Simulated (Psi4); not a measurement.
**C2H4O (acetaldehyde): HF/3-21G**

Aim: the vertical ionisation energy of C2H4O (acetaldehyde) at HF/3-21G, from 2 runs. 

The calculation is run with Psi4 1.11.

**Experimental background.**

From NIST CCCBDB, for the gas: dipole moment 2.69 D.

The results are compared with them further down.

## 1. Starting point

C2H4O has 7 atoms, charge 0, and is taken as a singlet. SMILES: `CC=O`. Geometry: relaxed at PBE0-D4/def2-TZVP.

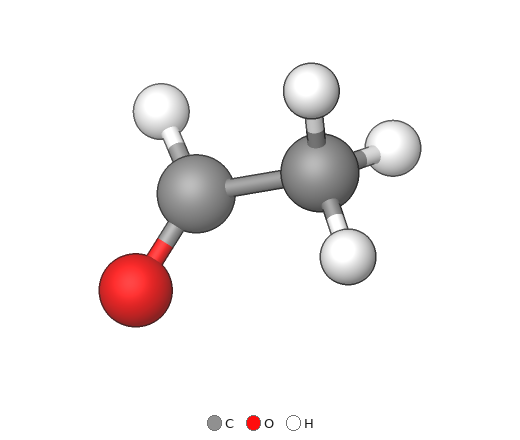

Viewed from a chosen angle; carbon grey, oxygen red, hydrogen white.

## 2. A single-point energy at HF/3-21G

c2h4o.dat

```
memory 2.2 GB

molecule {
  C
  C 1 1.494248
  O 2 1.199862 1 124.75083
  H 1 1.094641 2 109.40858 3 121.81786
  H 1 1.089023 4 110.221 2 122.25483
  H 1 1.094632 5 110.22213 4 -117.31307
  H 2 1.112725 3 120.2211 1 -179.99904
  units angstrom
  symmetry c1
}

set puream true
set e_convergence 1e-09
set d_convergence 1e-08
set scf_type pk

result = energy('hf/3-21G')
```

Command:

```
psi4 -n 1 c2h4o.dat c2h4o.out
```

c2h4o.out (excerpt; [...] marks lines left out):

```text
[...]
  Running in c1 symmetry.
[...]
  Nuclear repulsion =   69.998185879782767
[...]
  Multiplicity = 1
[...]
  Nalpha       = 12
  Nbeta        = 12
[...]
    Number of basis functions: 35
[...]
   @RHF iter   1:  -151.96520688051206   -6.80617e-01   1.18279e-02 DIIS/ADIIS
[...]
   @RHF iter  11:  -152.05437986018973   -2.87059e-12   4.86127e-09 DIIS
[...]
    Orbital Energies [Eh]
    ---------------------
    Doubly Occupied:
       1A    -20.465331     2A    -11.280835     3A    -11.181648
       4A     -1.414430     5A     -1.024263     6A     -0.795048
       7A     -0.675707     8A     -0.620782     9A     -0.606574
      10A     -0.557667    11A     -0.495428    12A     -0.414012
[...]
  @RHF Final Energy:  -152.05437986018973
   => Energetics <=
    Nuclear Repulsion Energy =             69.9981858797827670
    One-Electron Energy =                -345.0416849042782701
    Two-Electron Energy =                 122.9891191643058050
    Total Energy =                       -152.0543798601897265
[...]
 Multipole Moments:
 ------------------------------------------------------------------------------------
     Multipole            Electronic (a.u.)      Nuclear  (a.u.)        Total (a.u.)
 ------------------------------------------------------------------------------------
 L = 1.  Multiply by 2.5417464519 to convert [e a0] to [Debye]
 Dipole X            :         -0.0000106            0.0000083           -0.0000023
 Dipole Y            :         -1.4035183            2.2596124            0.8560941
 Dipole Z            :          2.9781706           -3.7676979           -0.7895273
 Magnitude           :                                                    1.1645816
[...]
```

Run time: 2.1 s. Hardware: 1 thread of Intel Xeon 6975P-C (Granite Rapids), shared host; peak memory 0.18 GiB.

## 3. The doublet cation: energy and forces at UHF/3-21G

calc.inp

```
memory 2200 mb

molecule geom {
  1 2
  C     -0.499870     0.318980    -0.256180
  C      0.667960    -0.423170     0.307880
  O      1.559240    -0.892950    -0.343730
  H     -1.426940    -0.181110     0.041630
  H     -0.436060     0.378160    -1.341720
  H     -0.535360     1.324010     0.176110
  H      0.671030    -0.523920     1.416030
  symmetry c1
  no_reorient
  no_com
}

set {
  basis 3-21G
  reference uhf
  puream true
  e_convergence 1e-09
  d_convergence 1e-08
  scf_type pk
  maxiter 100
}

gradient("hf")
```

Command:

```
psi4 -n 1 calc.inp calc.out
```

calc.out (excerpt; [...] marks lines left out):

```text
[...]
  Running in c1 symmetry.
[...]
  Nuclear repulsion =   69.998184062907569
[...]
  Multiplicity = 2
[...]
  Nalpha       = 12
  Nbeta        = 11
[...]
    Number of basis functions: 35
[...]
   @UHF iter   1:  -151.61789736192969   -3.33308e-01   1.02485e-02 ADIIS/DIIS
[...]
   @UHF iter  19:  -151.73276701908418   -3.97904e-13   3.97176e-09 DIIS
[...]
   @S^2 Observed:                7.833659248E-01
[...]
  @UHF Final Energy:  -151.73276701908418
   => Energetics <=
    Nuclear Repulsion Energy =             69.9981840629075691
    One-Electron Energy =                -337.1472163150787082
    Two-Electron Energy =                 115.4162652330869747
    Total Energy =                       -151.7327670190841786
  UHF NO Occupations:
  HONO-2 :   10  A 1.9965128
  HONO-1 :   11  A 1.9887111
[...]
 Multipole Moments:
 ------------------------------------------------------------------------------------
     Multipole            Electronic (a.u.)      Nuclear  (a.u.)        Total (a.u.)
 ------------------------------------------------------------------------------------
 L = 1.  Multiply by 2.5417464519 to convert [e a0] to [Debye]
 Dipole X            :        -21.7876537           22.2139763            0.4263226
 Dipole Y            :         12.4880219          -12.7964694           -0.3084475
 Dipole Z            :          4.6843928           -4.0583569            0.6260358
 Magnitude           :                                                    0.8178091
[...]
  -Total Gradient:
     Atom            X                  Y                   Z
    ------   -----------------  -----------------  -----------------
       1        0.006803213916    -0.005468921564     0.016160183198
       2        0.053138807460    -0.026623679286    -0.054361017980
       3       -0.043388796613     0.023223546909     0.027762432490
       4       -0.006206365265     0.001068290022     0.000275428979
       5        0.002809615728    -0.001084884084    -0.006494330904
       6       -0.003951987522     0.004864659607     0.000615146280
       7       -0.009204487702     0.004020988397     0.016042157937
[...]
```

Wall time 2.1 s (1 thread of Intel Xeon 6975P-C (Granite Rapids), shared host); peak memory 0.18 GiB.

## 4. Summary of results

Level: HF/3-21G.

| quantity | value |
| --- | --- |
| singlet C2H4O: total energy | -152.05438 Eh |
| singlet C2H4O: dipole moment | 2.96 D |
| singlet C2H4O: HOMO energy | -11.27 eV |
| singlet C2H4O: LUMO energy | 4.47 eV |
| singlet C2H4O: HOMO–LUMO gap | 15.74 eV |
| doublet cation: total energy | -151.73277 Eh |
| doublet cation: HOMO energy (highest over α and β) | -21.77 eV |
| doublet cation: LUMO energy (lowest over α and β) | -6.31 eV |
| doublet cation: ⟨S²⟩ | 0.783 |
| doublet cation: largest force on an atom | 4.142 eV/Å |
| vertical ionisation energy (to the doublet cation) | 8.752 eV |

What this shows: The vertical ionisation energy comes to 8.75 eV (202 kcal/mol). −ε(HOMO) before ionisation, 11.27 eV, is 2.51 eV above this ionisation energy. At HF/3-21G: Experiment gives 2.69 D for the dipole moment (NIST CCCBDB), so the computed value is 0.27 D (10 %) too high.
